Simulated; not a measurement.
TaN: geometry relaxation (part 1 of 3)

The run: geometry relaxation of TaN (slab, 24 atoms in the cell). Method and program: DFT PBE+D3(BJ), scalar-relativistic, plane waves, PAW, no spin polarisation.

The structure derives from an entry of the Crystallography Open Database. The input holds or restrains some coordinates. Forces given for the steps count only the free coordinates. It belongs to a series of runs on one base structure; here: clean slab, lower half held.

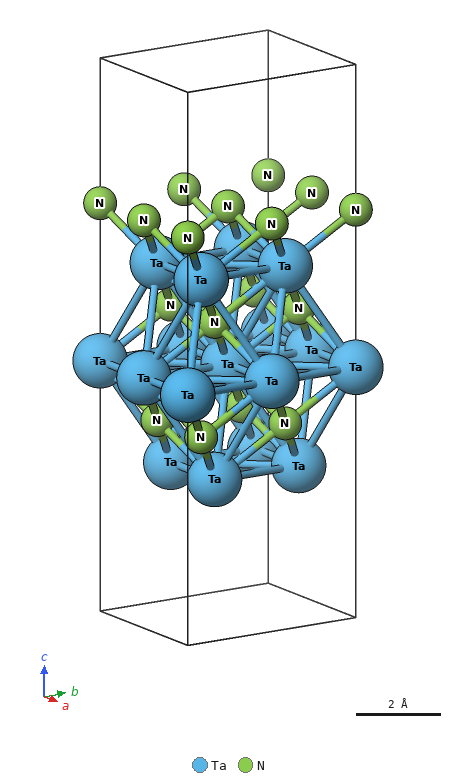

*The starting structure (ball-and-stick view of the cell of the calculation, with the vacuum cut short, seen slightly off an axis). An atom can appear more than once, as a periodic image.*

**Input file**
```yaml
crystal:
  lattice:
    - [6.2014901195, 0.0, 0.0]
    - [-3.1007450597, 5.3706479848, 0.0]
    - [0.0, 0.0, 23.329369349]
  atoms:
    - { symbol: Ta, position: [0.1666666667, 0.3333333333, 0.3643476115] }
    - { symbol: Ta, position: [0.1666666667, 0.8333333333, 0.3643476115] }
    - { symbol: Ta, position: [0.6666666667, 0.3333333333, 0.3643476115] }
    - { symbol: Ta, position: [0.6666666667, 0.8333333333, 0.3643476115] }
    - { symbol: "N", position: [0.3333333333, 0.1666666667, 0.4186085669] }
    - { symbol: "N", position: [0.3333333333, 0.6666666667, 0.4186085669] }
    - { symbol: "N", position: [0.8333333333, 0.1666666667, 0.4186085669] }
    - { symbol: "N", position: [0.8333333333, 0.6666666667, 0.4186085669] }
    - { symbol: Ta, position: [0.5, 0.5, 0.4728695223] }
    - { symbol: Ta, position: [0.5, 0.0, 0.4728695223] }
    - { symbol: Ta, position: [0.0, 0.5, 0.4728695223] }
    - { symbol: Ta, position: [0.0, 0.0, 0.4728695223] }
    - { symbol: "N", position: [0.6666666667, 0.3333333333, 0.5271304777] }
    - { symbol: "N", position: [0.6666666667, 0.8333333333, 0.5271304777] }
    - { symbol: "N", position: [0.1666666667, 0.3333333333, 0.5271304777] }
    - { symbol: "N", position: [0.1666666667, 0.8333333333, 0.5271304777] }
    - { symbol: Ta, position: [0.8333333333, 0.6666666667, 0.5813914331] }
    - { symbol: Ta, position: [0.8333333333, 0.1666666667, 0.5813914331] }
    - { symbol: Ta, position: [0.3333333333, 0.6666666667, 0.5813914331] }
    - { symbol: Ta, position: [0.3333333333, 0.1666666667, 0.5813914331] }
    - { symbol: "N", position: [0.0, 0.5, 0.6356523885] }
    - { symbol: "N", position: [0.0, 0.0, 0.6356523885] }
    - { symbol: "N", position: [0.5, 0.5, 0.6356523885] }
    - { symbol: "N", position: [0.5, 0.0, 0.6356523885] }
basis:
  ecutwfc: 420
kpoints:
  mp_grid: { grid: [6, 6, 1] }
hamiltonian:
  xc: pbe
  dispersion: d3bj
scf:
  occupations: { method: gaussian, width: 0.1 }
output:
  forces: true
  eigenvalues: true
  write_density: true
  write_potential: true
  elf: true
  volumetric_format: npy
relax:
  adjacent_minimum: "off"
  f_tol: 0.03
  max_steps: 70
  constraints: [{ sites: [0, 1, 2, 3, 4, 5, 6, 7, 8, 9, 10, 11] }]
efield:
  axis: 3
  dipole_correction: true
  ramp_width: 0.04
```

Run on 4 threads of Intel Xeon @ 2.50GHz (Skylake/Cascade Lake), 32 GiB of memory available, shared host.

Run as:
```bash
dft run input.yaml --threads 4 --pin off --max-ram 10240MiB --backend cpu --events-out ev --progress --plain --runs-dir out
```

**What the program printed**
```
Engine: dft, x86_64-unknown-linux-gnu
Pseudopotentials: kind: paw
Pseudopotential: Ta, paw, valence charge 13, recommended cutoff 420 eV (normal), Ta.paw
Pseudopotential: N, paw, valence charge 5, recommended cutoff 420 eV (normal), N.paw
Functional definition: PBE
  parameter kappa = 0.804
  parameter beta = 0.06672455060314922
  exchange = pbe_x(kappa = kappa, mu = beta*pi^2/3)
  correlation = pbe_c(beta = beta)
Crystal: 24 atoms, lattice volume = 777.008 Å³
Basis set: ecut = 420 eV, 15215 PW (Γ), exchange–correlation on 90×90×320 points (8 copies of the dense FFT grid, shifted against one another)
Bands: 132, of which v1, the nominal top of the filled ones, is band 108 counted from 1 (107 counted from 0)
Symmetry: 24 space group operations
Space group: P3m1 (ITA 156), of the structure as read, at distance tolerance 9.2e-5 Å
k-points: 7 of 36 (time reversal used)
Non-local potential: Ta, projectors of the file, l = 0: 3, l = 1: 2, l = 2: 2, l = 3: 1
Non-local potential: N, projectors of the file, l = 0: 2, l = 1: 2, l = 2: 1
PAW form: soft (Blöchl's): semilocal exchange-correlation on the pseudo side does not see the compensation charge
PAW one-centre angular grid: Ta, 590 points (default); XC on 64 Gauss nodes
PAW one-centre angular grid: N, 110 points (default); XC on 64 Gauss nodes
Initial density: superposition of atomic densities (neutral atoms: chi_scale 0, normalization atom), corrected by the library's trained network
Initial wavefunctions: pseudopotential atomic-orbital guess
Functional: x = pbe(κ = 0.804, μ = 0.2195149727645171), c = pbe(β = 0.06672455060314922)
SCF iter   1: F=—  HF=-123811.982021 eV  |F-HF|=—  |Δ(HF+E_count)|=         —  Δρ=9.40e-3  dr2=9.59e0  ethr=1.77e-3  p=-0.161 e·Å  D=-3.75e-2 V/Å  ΔV_dip=0.88 eV  dr2_dipole=4.59e0  V_vac-E_F(+/−)=6.41/5.54 eV  ⟨swp⟩=8.9  Hψ=4667  notcnv=0
efield: sawtooth ramp at fractional position 0.9800 (placed from the atoms, in the widest stretch of the axis that holds none; the zero of the levels goes with the place), width 0.0400; the density the first Hamiltonian is built on has a dipole p = -0.161 e·Å; the dipole correction subtracts the counter field D = -3.75e-2 V/Å, which shifts the + side's vacuum level by +0.88 eV against the − side's; the planar-averaged density in the ramp window peaks in size at 2.0e-5 e/Å³
preconditioner: auto → LDOS  [metal: Δε(μ)=0.089 eV  Ē_g=8.465 eV  σ=0.100 eV  W_gap=0.40  n_scr=136 (ndim 8)  ℏωp=14.6 eV  f_vac=0.582  D(μ)=15.04/eV (n_scr^D=78)  β→1.0]
SCF iter   2: F=—  HF=-123811.590642 eV  |F-HF|=—  |Δ(HF+E_count)|=   3.91e-1  Δρ=3.67e-3  dr2=4.88e-1  ethr=1.77e-3  p=-0.432 e·Å  D=-1.01e-1 V/Å  ΔV_dip=2.35 eV  dr2_dipole=9.20e-2  V_vac-E_F(+/−)=7.45/5.10 eV  ⟨swp⟩=2.0  Hψ=1186  notcnv=0  defer=109
SCF iter   3: F=—  HF=-123811.567923 eV  |F-HF|=—  |Δ(HF+E_count)|=   2.27e-2  Δρ=1.19e-3  dr2=8.90e-2  ethr=2.26e-4  p=-0.422 e·Å  D=-9.83e-2 V/Å  ΔV_dip=2.29 eV  dr2_dipole=3.83e-2  V_vac-E_F(+/−)=7.38/5.09 eV  ⟨swp⟩=2.1  Hψ=1311  notcnv=0  defer=109
SCF iter   4: F=—  HF=-123811.564409 eV  |F-HF|=—  |Δ(HF+E_count)|=   3.51e-3  Δρ=3.41e-4  dr2=5.65e-3  ethr=4.12e-5  p=-0.441 e·Å  D=-1.03e-1 V/Å  ΔV_dip=2.40 eV  dr2_dipole=6.44e-4  V_vac-E_F(+/−)=7.44/5.05 eV  ⟨swp⟩=2.4  Hψ=1057  notcnv=0  defer=109
SCF iter   5: F=—  HF=-123811.564706 eV  |F-HF|=—  |Δ(HF+E_count)|=   2.97e-4  Δρ=8.66e-5  dr2=2.62e-4  ethr=2.61e-6  p=-0.441 e·Å  D=-1.03e-1 V/Å  ΔV_dip=2.39 eV  dr2_dipole=2.00e-5  V_vac-E_F(+/−)=7.43/5.04 eV  ⟨swp⟩=2.1  Hψ=1302  notcnv=0  defer=105
SCF iter   6: F=-123811.564744 eV  HF=-123811.564743 eV  |F-HF|=1.53e-6  |Δ(HF+E_count)|=   3.65e-5  Δρ=2.43e-5  dr2=5.96e-6  ethr=1.04e-8  p=-0.440 e·Å  D=-1.02e-1 V/Å  ΔV_dip=2.39 eV  dr2_dipole=6.81e-7  V_vac-E_F(+/−)=7.43/5.04 eV  ⟨swp⟩=27.4  Hψ=12524  notcnv=0
SCF 1 converged in 6 iterations: F = -123811.564744 eV  dr2 = 5.96e-6
  greatest PAW one-centre occupation: 0.999 electrons in one spin orbital (limit 2), on the Ta atom at site 11 (counted from 0), in its partial waves of l = 0
relax step   1: F+E_penalty+E_count = -123811.56474406 eV  Δ(F+E_penalty+E_count) = +0.000e0 eV  max|allowed force component| = 5.502e0 eV/Å  Δτ_max = 0.0000 Å  (6 SCF iters, dr2 threshold 2.25e-5 eV, accepted)
Initial density: handed on by an earlier stage of this run
Initial wavefunctions: those handed on with the density
SCF iter   1: F=—  HF=-123816.217935 eV  |F-HF|=—  |Δ(HF+E_count)|=         —  Δρ=1.82e-2  dr2=8.24e0  ethr=3.10e-3  p=-0.440 e·Å  D=-1.02e-1 V/Å  ΔV_dip=2.39 eV  dr2_dipole=2.95e0  V_vac-E_F(+/−)=7.29/4.90 eV  ⟨swp⟩=6.1  Hψ=2609  notcnv=0  defer=102
efield: sawtooth ramp at fractional position 0.9800 (handed on by an earlier solve), width 0.0400; the density the first Hamiltonian is built on has a dipole p = -0.440 e·Å; the dipole correction subtracts the counter field D = -1.02e-1 V/Å, which shifts the + side's vacuum level by +2.39 eV against the − side's; the planar-averaged density in the ramp window peaks in size at 4.0e-6 e/Å³
preconditioner: auto → LDOS  [metal: Δε(μ)=0.034 eV  Ē_g=8.674 eV  σ=0.100 eV  W_gap=0.19  n_scr=136 (ndim 8)  ℏωp=14.6 eV  f_vac=0.585  D(μ)=19.31/eV (n_scr^D=122)  β→1.0]
SCF iter   2: F=—  HF=-123815.320036 eV  |F-HF|=—  |Δ(HF+E_count)|=   8.98e-1  Δρ=9.29e-3  dr2=1.19e0  ethr=3.10e-3  p=-0.070 e·Å  D=-1.64e-2 V/Å  ΔV_dip=0.38 eV  dr2_dipole=1.87e-1  V_vac-E_F(+/−)=5.45/5.07 eV  ⟨swp⟩=3.0  Hψ=1517  notcnv=0  defer=108
SCF iter   3: F=—  HF=-123815.219858 eV  |F-HF|=—  |Δ(HF+E_count)|=   1.00e-1  Δρ=2.42e-3  dr2=2.67e-1  ethr=5.50e-4  p=-0.137 e·Å  D=-3.20e-2 V/Å  ΔV_dip=0.75 eV  dr2_dipole=9.88e-2  V_vac-E_F(+/−)=5.80/5.06 eV  ⟨swp⟩=2.3  Hψ=1249  notcnv=0  defer=108
SCF iter   4: F=—  HF=-123815.205600 eV  |F-HF|=—  |Δ(HF+E_count)|=   1.43e-2  Δρ=5.76e-4  dr2=2.98e-3  ethr=1.24e-4  p=-0.100 e·Å  D=-2.34e-2 V/Å  ΔV_dip=0.55 eV  dr2_dipole=7.41e-4  V_vac-E_F(+/−)=5.61/5.06 eV  ⟨swp⟩=2.0  Hψ=1184  notcnv=0  defer=108
SCF iter   5: F=—  HF=-123815.206999 eV  |F-HF|=—  |Δ(HF+E_count)|=   1.40e-3  Δρ=1.22e-4  dr2=4.89e-4  ethr=1.38e-6  p=-0.114 e·Å  D=-2.64e-2 V/Å  ΔV_dip=0.62 eV  dr2_dipole=9.80e-5  V_vac-E_F(+/−)=5.66/5.05 eV  ⟨swp⟩=3.0  Hψ=1873  notcnv=0  defer=108
SCF iter   6: F=-123815.207037 eV  HF=-123815.207069 eV  |F-HF|=3.19e-5  |Δ(HF+E_count)|=   7.00e-5  Δρ=3.43e-5  dr2=3.91e-5  ethr=4.63e-8  p=-0.115 e·Å  D=-2.68e-2 V/Å  ΔV_dip=0.62 eV  dr2_dipole=6.27e-6  V_vac-E_F(+/−)=5.67/5.04 eV  ⟨swp⟩=28.4  Hψ=12224  notcnv=0
SCF 2 converged in 6 iterations: F = -123815.207037 eV  dr2 = 3.91e-5
  greatest PAW one-centre occupation: 0.999 electrons in one spin orbital (limit 2), on the Ta atom at site 19 (counted from 0), in its partial waves of l = 0
relax step   2: F+E_penalty+E_count = -123815.20703667 eV  Δ(F+E_penalty+E_count) = -3.642e0 eV  max|allowed force component| = 3.389e-1 eV/Å  Δτ_max = 0.1914 Å  (6 SCF iters, dr2 threshold 1.00e-4 eV, accepted)
SCF iter   1: F=—  HF=-123815.251288 eV  |F-HF|=—  |Δ(HF+E_count)|=         —  Δρ=2.45e-3  dr2=7.96e-2  ethr=1.59e-3  p=-0.115 e·Å  D=-2.68e-2 V/Å  ΔV_dip=0.62 eV  dr2_dipole=1.38e-3  V_vac-E_F(+/−)=5.68/5.05 eV  ⟨swp⟩=2.0  Hψ=1312  notcnv=0  defer=99
efield: sawtooth ramp at fractional position 0.9800 (handed on by an earlier solve), width 0.0400; the density the first Hamiltonian is built on has a dipole p = -0.115 e·Å; the dipole correction subtracts the counter field D = -2.68e-2 V/Å, which shifts the + side's vacuum level by +0.62 eV against the − side's; the planar-averaged density in the ramp window peaks in size at 4.9e-6 e/Å³
preconditioner: auto → LDOS  [metal: Δε(μ)=0.034 eV  Ē_g=8.678 eV  σ=0.100 eV  W_gap=0.19  n_scr=136 (ndim 8)  ℏωp=14.6 eV  f_vac=0.588  D(μ)=20.95/eV (n_scr^D=136)  β→1.0]
SCF iter   2: F=—  HF=-123815.235831 eV  |F-HF|=—  |Δ(HF+E_count)|=   1.55e-2  Δρ=1.31e-3  dr2=1.02e-2  ethr=3.68e-5  p=-0.103 e·Å  D=-2.40e-2 V/Å  ΔV_dip=0.56 eV  dr2_dipole=4.60e-4  V_vac-E_F(+/−)=5.59/5.03 eV  ⟨swp⟩=3.0  Hψ=1537  notcnv=0  defer=102
SCF iter   3: F=—  HF=-123815.233400 eV  |F-HF|=—  |Δ(HF+E_count)|=   2.43e-3  Δρ=2.29e-4  dr2=1.44e-3  ethr=4.71e-6  p=-0.106 e·Å  D=-2.48e-2 V/Å  ΔV_dip=0.58 eV  dr2_dipole=1.25e-4  V_vac-E_F(+/−)=5.61/5.03 eV  ⟨swp⟩=2.7  Hψ=1363  notcnv=0  defer=102
SCF iter   4: F=—  HF=-123815.233583 eV  |F-HF|=—  |Δ(HF+E_count)|=   1.83e-4  Δρ=5.75e-5  dr2=2.07e-4  ethr=6.67e-7  p=-0.105 e·Å  D=-2.44e-2 V/Å  ΔV_dip=0.57 eV  dr2_dipole=3.31e-5  V_vac-E_F(+/−)=5.60/5.03 eV  ⟨swp⟩=2.3  Hψ=1218  notcnv=0  defer=102
SCF iter   5: F=-123815.233581 eV  HF=-123815.233586 eV  |F-HF|=5.08e-6  |Δ(HF+E_count)|=   3.43e-6  Δρ=1.32e-5  dr2=5.87e-6  ethr=3.32e-9  p=-0.104 e·Å  D=-2.43e-2 V/Å  ΔV_dip=0.57 eV  dr2_dipole=1.90e-6  V_vac-E_F(+/−)=5.59/5.02 eV  ⟨swp⟩=25.6  Hψ=11632  notcnv=0
SCF 3 converged in 5 iterations: F = -123815.233581 eV  dr2 = 5.87e-6
relax step   3: F+E_penalty+E_count = -123815.23358110 eV  Δ(F+E_penalty+E_count) = -2.654e-2 eV  max|allowed force component| = 1.167e-1 eV/Å  Δτ_max = 0.0359 Å  (5 SCF iters, dr2 threshold 7.18e-6 eV, accepted)
SCF iter   1: F=—  HF=-123815.238105 eV  |F-HF|=—  |Δ(HF+E_count)|=         —  Δρ=7.93e-4  dr2=1.99e-2  ethr=3.86e-5  p=-0.104 e·Å  D=-2.43e-2 V/Å  ΔV_dip=0.57 eV  dr2_dipole=4.31e-3  V_vac-E_F(+/−)=5.58/5.01 eV  ⟨swp⟩=2.0  Hψ=1515  notcnv=0  defer=13
efield: sawtooth ramp at fractional position 0.9800 (handed on by an earlier solve), width 0.0400; the density the first Hamiltonian is built on has a dipole p = -0.104 e·Å; the dipole correction subtracts the counter field D = -2.43e-2 V/Å, which shifts the + side's vacuum level by +0.57 eV against the − side's; the planar-averaged density in the ramp window peaks in size at 4.1e-6 e/Å³
preconditioner: auto → LDOS  [metal: Δε(μ)=0.041 eV  Ē_g=8.670 eV  σ=0.100 eV  W_gap=0.23  n_scr=136 (ndim 8)  ℏωp=14.6 eV  f_vac=0.587  D(μ)=20.44/eV (n_scr^D=136)  β→1.0]
SCF iter   2: F=—  HF=-123815.236651 eV  |F-HF|=—  |Δ(HF+E_count)|=   1.45e-3  Δρ=3.74e-4  dr2=2.12e-3  ethr=9.20e-6  p=-0.104 e·Å  D=-2.43e-2 V/Å  ΔV_dip=0.57 eV  dr2_dipole=6.27e-4  V_vac-E_F(+/−)=5.59/5.02 eV  ⟨swp⟩=2.0  Hψ=1414  notcnv=0  defer=16
SCF iter   3: F=—  HF=-123815.236455 eV  |F-HF|=—  |Δ(HF+E_count)|=   1.95e-4  Δρ=1.64e-4  dr2=6.39e-4  ethr=9.82e-7  p=-0.101 e·Å  D=-2.36e-2 V/Å  ΔV_dip=0.55 eV  dr2_dipole=1.01e-4  V_vac-E_F(+/−)=5.57/5.02 eV  ⟨swp⟩=2.9  Hψ=1585  notcnv=0  defer=16
SCF iter   4: F=—  HF=-123815.236410 eV  |F-HF|=—  |Δ(HF+E_count)|=   4.56e-5  Δρ=3.02e-5  dr2=4.04e-5  ethr=2.96e-7  p=-0.102 e·Å  D=-2.37e-2 V/Å  ΔV_dip=0.55 eV  dr2_dipole=1.16e-5  V_vac-E_F(+/−)=5.57/5.02 eV  ⟨swp⟩=2.0  Hψ=1199  notcnv=0  defer=16
SCF iter   5: F=—  HF=-123815.236689 eV  |F-HF|=—  |Δ(HF+E_count)|=   2.79e-4  Δρ=1.07e-5  dr2=2.03e-6  ethr=1.87e-8  p=-0.102 e·Å  D=-2.37e-2 V/Å  ΔV_dip=0.55 eV  dr2_dipole=3.23e-7  V_vac-E_F(+/−)=5.57/5.02 eV  ⟨swp⟩=2.0  Hψ=1195  notcnv=0  defer=16
SCF iter   6: F=—  HF=-123815.236689 eV  |F-HF|=—  |Δ(HF+E_count)|=   4.21e-7  Δρ=3.80e-6  dr2=2.21e-7  ethr=9.40e-10  p=-0.102 e·Å  D=-2.38e-2 V/Å  ΔV_dip=0.55 eV  dr2_dipole=6.42e-9  V_vac-E_F(+/−)=5.57/5.02 eV  ⟨swp⟩=2.3  Hψ=1449  notcnv=0  defer=16
SCF iter   7: F=-123815.236690 eV  HF=-123815.236690 eV  |F-HF|=1.17e-7  |Δ(HF+E_count)|=   5.09e-7  Δρ=8.97e-7  dr2=1.53e-8  ethr=4.63e-11  p=-0.102 e·Å  D=-2.38e-2 V/Å  ΔV_dip=0.55 eV  dr2_dipole=1.36e-9  V_vac-E_F(+/−)=5.57/5.02 eV  ⟨swp⟩=21.6  Hψ=8867  notcnv=0
SCF 4 converged in 7 iterations: F = -123815.236690 eV  dr2 = 1.53e-8
relax step   4: F+E_penalty+E_count = -123815.23668973 eV  Δ(F+E_penalty+E_count) = -3.109e-3 eV  max|allowed force component| = 3.495e-2 eV/Å  Δτ_max = 0.0110 Å  (7 SCF iters, accepted)
SCF iter   1: F=—  HF=-123815.236598 eV  |F-HF|=—  |Δ(HF+E_count)|=         —  Δρ=1.63e-4  dr2=1.05e-3  ethr=3.55e-6  p=-0.102 e·Å  D=-2.38e-2 V/Å  ΔV_dip=0.55 eV  dr2_dipole=3.52e-4  V_vac-E_F(+/−)=5.58/5.02 eV  ⟨swp⟩=2.0  Hψ=1460  notcnv=0
efield: sawtooth ramp at fractional position 0.9800 (handed on by an earlier solve), width 0.0400; the density the first Hamiltonian is built on has a dipole p = -0.102 e·Å; the dipole correction subtracts the counter field D = -2.38e-2 V/Å, which shifts the + side's vacuum level by +0.55 eV against the − side's; the planar-averaged density in the ramp window peaks in size at 4.3e-6 e/Å³
preconditioner: auto → LDOS  [metal: Δε(μ)=0.035 eV  Ē_g=8.672 eV  σ=0.100 eV  W_gap=0.19  n_scr=136 (ndim 8)  ℏωp=14.6 eV  f_vac=0.587  D(μ)=20.48/eV (n_scr^D=136)  β→1.0]
SCF iter   2: F=—  HF=-123815.236548 eV  |F-HF|=—  |Δ(HF+E_count)|=   5.05e-5  Δρ=5.58e-5  dr2=1.25e-4  ethr=4.86e-7  p=-0.104 e·Å  D=-2.41e-2 V/Å  ΔV_dip=0.56 eV  dr2_dipole=4.51e-5  V_vac-E_F(+/−)=5.58/5.02 eV  ⟨swp⟩=2.0  Hψ=1240  notcnv=0
SCF iter   3: F=—  HF=-123815.236560 eV  |F-HF|=—  |Δ(HF+E_count)|=   1.27e-5  Δρ=2.51e-5  dr2=3.49e-5  ethr=5.77e-8  p=-0.104 e·Å  D=-2.42e-2 V/Å  ΔV_dip=0.56 eV  dr2_dipole=1.05e-5  V_vac-E_F(+/−)=5.58/5.02 eV  ⟨swp⟩=2.0  Hψ=1250  notcnv=0
SCF iter   4: F=—  HF=-123815.236830 eV  |F-HF|=—  |Δ(HF+E_count)|=   2.69e-4  Δρ=6.19e-6  dr2=1.18e-6  ethr=1.61e-8  p=-0.104 e·Å  D=-2.42e-2 V/Å  ΔV_dip=0.57 eV  dr2_dipole=2.69e-7  V_vac-E_F(+/−)=5.59/5.02 eV  ⟨swp⟩=1.9  Hψ=920  notcnv=0
SCF iter   5: F=—  HF=-123815.236830 eV  |F-HF|=—  |Δ(HF+E_count)|=   7.92e-7  Δρ=3.78e-6  dr2=1.48e-7  ethr=5.45e-10  p=-0.104 e·Å  D=-2.42e-2 V/Å  ΔV_dip=0.57 eV  dr2_dipole=3.92e-10  V_vac-E_F(+/−)=5.59/5.02 eV  ⟨swp⟩=2.4  Hψ=1270  notcnv=0
SCF iter   6: F=-123815.236830 eV  HF=-123815.236830 eV  |F-HF|=7.45e-8  |Δ(HF+E_count)|=   2.81e-8  Δρ=6.71e-7  dr2=5.61e-9  ethr=4.63e-11  p=-0.104 e·Å  D=-2.42e-2 V/Å  ΔV_dip=0.57 eV  dr2_dipole=4.17e-10  V_vac-E_F(+/−)=5.59/5.02 eV  ⟨swp⟩=18.4  Hψ=8296  notcnv=0
SCF 5 converged in 6 iterations: F = -123815.236830 eV  dr2 = 5.61e-9
relax step   5: F+E_penalty+E_count = -123815.23683035 eV  Δ(F+E_penalty+E_count) = -1.406e-4 eV  max|allowed force component| = 1.772e-3 eV/Å  Δτ_max = 0.0026 Å  (6 SCF iters, accepted)
```
